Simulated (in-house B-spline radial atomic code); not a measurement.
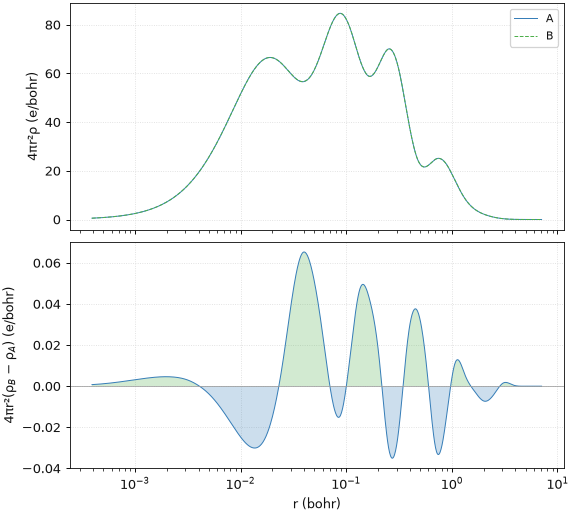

The Sb³⁺ ion in [Kr] 4d10 5s2 was computed by two methods: PBE; revTPSS. Both runs are scalar-relativistic, spin-polarised and spherical. Computed with an in-house B-spline radial code.

The plot shows both radial densities and the radial density of run B less that of run A; on the logarithmic r axis, areas aren't charges.

A is revTPSS and B is PBE.

How do the two densities differ?

Answer. B holds 0.017 electrons more than A where the difference is positive (most at r = 0.040 bohr) and as many fewer where it is negative (most at r = 0.27 bohr), out of 48 electrons.

Of two timed runs behind this, the shorter took 0.18 s of wall time and the longer 0.27 s, on one thread (processor not recorded).
